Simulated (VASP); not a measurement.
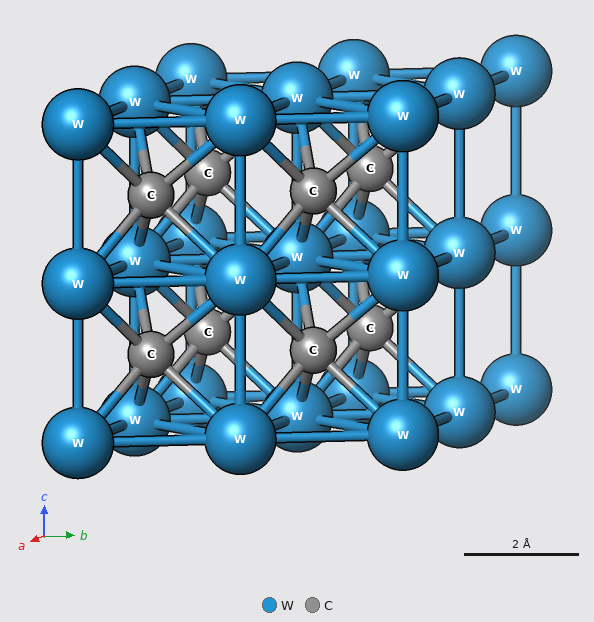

**Figure 1.** The structure (ball-and-stick view of the cell of the calculation, seen slightly off an axis). Near neighbours in the crystal (not all of them lie inside the picture): W has 6 C at 2.20 Å and 8 W at 2.84 to 2.91 Å; C has 6 W at 2.20 Å.

**Core levels calculation of WC (part 1 of 3)**

System: WC (P-6m2, 16 atoms in the cell).
Method: Kohn-Sham DFT of a periodic cell, PBEsol, VASP PAW PBE potentials, recommended, no spin polarisation (VASP 6.6.1).

The structure derives from an entry of the Crystallography Open Database.

## INCAR
```
SYSTEM = WC
ALGO = Fast
CLL = 3
CLN = 4
CLNT = 1
CLZ = 1
EDIFF = 1E-6
ENCUT = 300
GGA = PS
ICORELEVEL = 2
ISIF = 2
ISMEAR = 1
KPAR = 4
LASPH = .True.
LCHARG = .False.
LREAL = .False.
LWAVE = .False.
NELECT = 145.0
NELM = 80
PREC = Accurate
SIGMA = 0.1
```

## KPOINTS
```
k-points
0
Gamma
  6 6 6
  0 0 0
```

## POSCAR
```
WC
1.0
    5.8130000000      0.0000000000      0.0000000000
   -2.9065000000      5.0342056720      0.0000000000
    0.0000000000      0.0000000000      5.6732000000
W W C
1 7 8
Direct
    0.0000000000      0.0000000000      0.0000000000
    0.0000000000      0.0000000000      0.5000000000
    0.0000000000      0.5000000000      0.0000000000
    0.0000000000      0.5000000000      0.5000000000
    0.5000000000      0.0000000000      0.0000000000
    0.5000000000      0.0000000000      0.5000000000
    0.5000000000      0.5000000000      0.0000000000
    0.5000000000      0.5000000000      0.5000000000
    0.3333333334      0.1666666666      0.2500000000
    0.3333333334      0.1666666666      0.7500000000
    0.3333333334      0.6666666667      0.2500000000
    0.3333333334      0.6666666667      0.7500000000
    0.8333333334      0.1666666666      0.2500000000
    0.8333333334      0.1666666666      0.7500000000
    0.8333333334      0.6666666667      0.2500000000
    0.8333333334      0.6666666667      0.7500000000
```

Hardware: 4 threads of AMD EPYC (Zen 5), 64 GiB of memory available, shared host.

Run as:
```bash
cat potpaw_PBE.64/W_sv/POTCAR potpaw_PBE.64/W_sv/POTCAR potpaw_PBE.64/C/POTCAR > POTCAR
mpirun -np 4 vasp_std > vasp.out
```

## OSZICAR
```
N       E                     dE             d eps       ncg     rms          rms(c)
DAV:   1     0.128229569581E+04    0.12823E+04   -0.56733E+04  4928   0.135E+03
DAV:   2    -0.301482426263E+03   -0.15838E+04   -0.15263E+04  4975   0.485E+02
DAV:   3    -0.435569921137E+03   -0.13409E+03   -0.12834E+03  5754   0.133E+02
DAV:   4    -0.440590968665E+03   -0.50210E+01   -0.49382E+01  5712   0.234E+01
DAV:   5    -0.440730071226E+03   -0.13910E+00   -0.13858E+00  5920   0.359E+00    0.885E+01
RMM:   6    -0.420201882041E+03    0.20528E+02   -0.98906E+01  6373   0.259E+01    0.300E+01
RMM:   7    -0.421229557866E+03   -0.10277E+01   -0.19500E+01  6628   0.113E+01    0.122E+01
RMM:   8    -0.420469104709E+03    0.76045E+00   -0.39463E+00  6559   0.519E+00    0.564E+00
RMM:   9    -0.420335842767E+03    0.13326E+00   -0.13983E+00  6387   0.321E+00    0.144E+00
RMM:  10    -0.420321944274E+03    0.13898E-01   -0.26930E-01  6637   0.141E+00    0.424E-01
RMM:  11    -0.420324771541E+03   -0.28273E-02   -0.94383E-02  6584   0.681E-01    0.338E-01
RMM:  12    -0.420323400127E+03    0.13714E-02   -0.10830E-02  6378   0.353E-01    0.104E-01
RMM:  13    -0.420323651796E+03   -0.25167E-03   -0.39729E-03  6610   0.167E-01    0.482E-02
RMM:  14    -0.420323656930E+03   -0.51338E-05   -0.59767E-04  6767   0.738E-02    0.211E-02
RMM:  15    -0.420323663934E+03   -0.70038E-05   -0.10804E-04  6759   0.326E-02    0.415E-03
RMM:  16    -0.420323665494E+03   -0.15607E-05   -0.14693E-05  5734   0.119E-02    0.467E-03
RMM:  17    -0.420323665211E+03    0.28323E-06   -0.41163E-06  4453   0.600E-03
   1 F= -.42032367E+03 E0= -.42032361E+03  d E =-.161291E-03
```

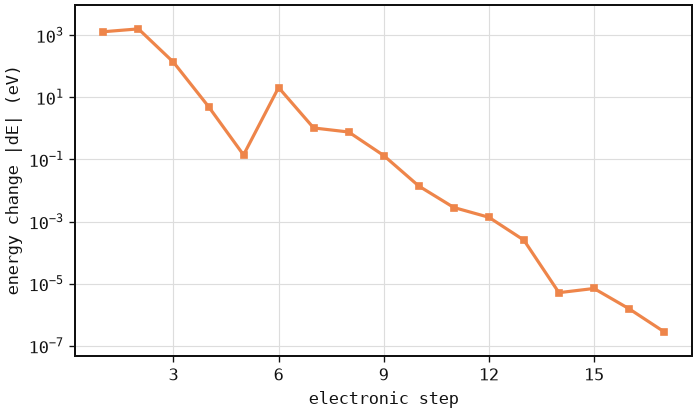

**Figure 2.** Convergence of the self-consistent field: energy change |dE| against the electronic step. It takes 17 electronic steps. The density is held fixed in the first few steps, and dE rises again when its update begins.

## Parts of OUTCAR
```
SYSTEM = WC
   EDIFF = 1E-6
   ENCUT = 300
   GGA = PS
   ISIF = 2
   ISMEAR = 1
   LASPH = .True.
   LREAL = .False.
   NELECT = 145.0
   NELM = 80
   PREC = Accurate

 ion  position               nearest neighbor table
   1  0.000  0.000  0.000-  13 2.20  14 2.20  15 2.20  16 2.20   9 2.20  10 2.20   2 2.84   2 2.84
                             7 2.91   3 2.91   3 2.91   7 2.91   5 2.91   5 2.91
   2  0.000  0.000  0.500-  13 2.20  14 2.20  15 2.20  16 2.20   9 2.20  10 2.20   1 2.84   1 2.84
                             8 2.91   4 2.91   4 2.91   8 2.91   6 2.91   6 2.91
   3  0.000  0.500  0.000-  15 2.20  16 2.20  13 2.20  14 2.20  11 2.20  12 2.20   4 2.84   4 2.84
                             5 2.91   1 2.91   1 2.91   5 2.91   7 2.91   7 2.91
   4  0.000  0.500  0.500-  15 2.20  16 2.20  13 2.20  14 2.20  11 2.20  12 2.20   3 2.84   3 2.84
                             6 2.91   2 2.91   2 2.91   6 2.91   8 2.91   8 2.91
   5  0.500  0.000  0.000-   9 2.20  10 2.20  11 2.20  12 2.20  13 2.20  14 2.20   6 2.84   6 2.84
                             7 2.91   3 2.91   7 2.91   3 2.91   1 2.91   1 2.91
   6  0.500  0.000  0.500-   9 2.20  10 2.20  11 2.20  12 2.20  13 2.20  14 2.20   5 2.84   5 2.84
                             8 2.91   4 2.91   8 2.91   4 2.91   2 2.91   2 2.91
   7  0.500  0.500  0.000-  11 2.20  12 2.20   9 2.20  10 2.20  15 2.20  16 2.20   8 2.84   8 2.84
                             1 2.91   5 2.91   5 2.91   1 2.91   3 2.91   3 2.91
   8  0.500  0.500  0.500-  11 2.20  12 2.20   9 2.20  10 2.20  15 2.20  16 2.20   7 2.84   7 2.84
                             2 2.91   6 2.91   6 2.91   2 2.91   4 2.91   4 2.91
   9  0.333  0.167  0.250-   5 2.20   6 2.20   7 2.20   8 2.20   1 2.20   2 2.20
  10  0.333  0.167  0.750-   5 2.20   6 2.20   7 2.20   8 2.20   1 2.20   2 2.20
  11  0.333  0.667  0.250-   5 2.20   6 2.20   7 2.20   8 2.20   3 2.20   4 2.20
  12  0.333  0.667  0.750-   5 2.20   6 2.20   7 2.20   8 2.20   3 2.20   4 2.20
  13  0.833  0.167  0.250-   1 2.20   2 2.20   3 2.20   4 2.20   5 2.20   6 2.20
  14  0.833  0.167  0.750-   1 2.20   2 2.20   3 2.20   4 2.20   5 2.20   6 2.20
  15  0.833  0.667  0.250-   1 2.20   2 2.20   3 2.20   4 2.20   7 2.20   8 2.20
  16  0.833  0.667  0.750-   1 2.20   2 2.20   3 2.20   4 2.20   7 2.20   8 2.20

  LATTYP: Found a hexagonal cell.
 ALAT       =     5.8130000000
 C/A-ratio  =     0.9759504559

  Lattice vectors:

 A1 = (   5.8130000000,   0.0000000000,   0.0000000000)
 A2 = (  -2.9065000000,   5.0342056720,   0.0000000000)
 A3 = (   0.0000000000,   0.0000000000,   5.6732000000)

Analysis of symmetry for initial positions (statically):
=====================================================================
 Subroutine PRICEL returns:
 Original cell was already a primitive cell.

 Routine SETGRP: Setting up the symmetry group for a
 hexagonal supercell.

 Subroutine GETGRP returns: Found 12 space group operations
 (whereof 12 operations were pure point group operations)
 out of a pool of 24 trial point group operations.

The static configuration has the point symmetry D_3h.

Analysis of symmetry for dynamics (positions and initial velocities):
=====================================================================
 Subroutine PRICEL returns:
 Original cell was already a primitive cell.

 Routine SETGRP: Setting up the symmetry group for a
 hexagonal supercell.

 Subroutine GETGRP returns: Found 12 space group operations
 (whereof 12 operations were pure point group operations)
 out of a pool of 24 trial point group operations.

The dynamic configuration has the point symmetry D_3h.

 Subroutine INISYM returns: Found 12 space group operations
 (whereof 12 operations are pure point group operations),
 and found     1 'primitive' translations

----------------------------------------------------------------------------------------

                                     Primitive cell

  volume of cell :     166.0196

  direct lattice vectors                    reciprocal lattice vectors
     5.813000000  0.000000000  0.000000000     0.172028213  0.099320535  0.000000000
    -2.906500000  5.034205672  0.000000000     0.000000000  0.198641070  0.000000000
     0.000000000  0.000000000  5.673200000     0.000000000  0.000000000  0.176267362

  length of vectors
     5.813000000  5.813000000  5.673200000     0.198641070  0.198641070  0.176267362

  position of ions in fractional coordinates (direct lattice)
     0.000000000  0.000000000  0.000000000
     0.000000000  0.000000000  0.500000000
     1.000000000  0.500000000  0.000000000
     1.000000000  0.500000000  0.500000000
     0.500000000  0.000000000  0.000000000
     0.500000000  0.000000000  0.500000000
     0.500000000  0.500000000  0.000000000
     0.500000000  0.500000000  0.500000000
     0.333333333  0.166666667  0.250000000
     0.333333333  0.166666667  0.750000000
     0.333333333  0.666666667  0.250000000
     0.333333333  0.666666667  0.750000000
     0.833333333  0.166666667  0.250000000
     0.833333333  0.166666667  0.750000000
     0.833333333  0.666666667  0.250000000
     0.833333333  0.666666667  0.750000000

  ion indices of the primitive-cell ions
   primitive index   ion index
                 1           1
                 2           2
                 3           3
                 4           4
                 5           5
                 6           6
                 7           7
                 8           8
                 9           9
                10          10
                11          11
                12          12
                13          13
                14          14
                15          15
                16          16

----------------------------------------------------------------------------------------

 KPOINTS: k-points

Automatic generation of k-mesh.
 Grid dimensions read from file:
 generate k-points for:    6    6    6

 Generating k-lattice:

  Cartesian coordinates                     Fractional coordinates (reciprocal lattice)
     0.028671369  0.016553422  0.000000000     0.166666667  0.000000000  0.000000000
     0.000000000  0.033106845  0.000000000     0.000000000  0.166666667  0.000000000
     0.000000000  0.000000000  0.029377894     0.000000000  0.000000000  0.166666667

  Length of vectors
     0.033106845  0.033106845  0.029377894

  Shift w.r.t. Gamma in fractional coordinates (k-lattice)
     0.000000000  0.000000000  0.000000000

 Subroutine IBZKPT returns following result:
 ===========================================

 Found     28 irreducible k-points:

 Following reciprocal coordinates:
            Coordinates               Weight
  0.000000  0.000000  0.000000      1.000000
  0.166667  0.000000  0.000000      6.000000
  0.333333  0.000000  0.000000      6.000000
  0.500000  0.000000  0.000000      3.000000
  0.166667  0.166667  0.000000      6.000000
  0.333333  0.166667  0.000000     12.000000
  0.333333  0.333333  0.000000      2.000000
  0.000000  0.000000  0.166667      2.000000
  0.166667  0.000000  0.166667     12.000000
  0.333333  0.000000  0.166667     12.000000
  0.500000  0.000000  0.166667      6.000000
  0.166667  0.166667  0.166667     12.000000
  0.333333  0.166667  0.166667     24.000000
  0.333333  0.333333  0.166667      4.000000
  0.000000  0.000000  0.333333      2.000000
  0.166667  0.000000  0.333333     12.000000
  0.333333  0.000000  0.333333     12.000000
  0.500000  0.000000  0.333333      6.000000
  0.166667  0.166667  0.333333     12.000000
  0.333333  0.166667  0.333333     24.000000
  0.333333  0.333333  0.333333      4.000000
  0.000000  0.000000  0.500000      1.000000
  0.166667  0.000000  0.500000      6.000000
  0.333333  0.000000  0.500000      6.000000
 [... further k-points ...]
```

Time and hardware: the VASP run behind this (16 atoms in its input) took 38 s on 4 MPI ranks of AMD EPYC 9R45 (Zen 5). The machine was shared, so the time is rough.
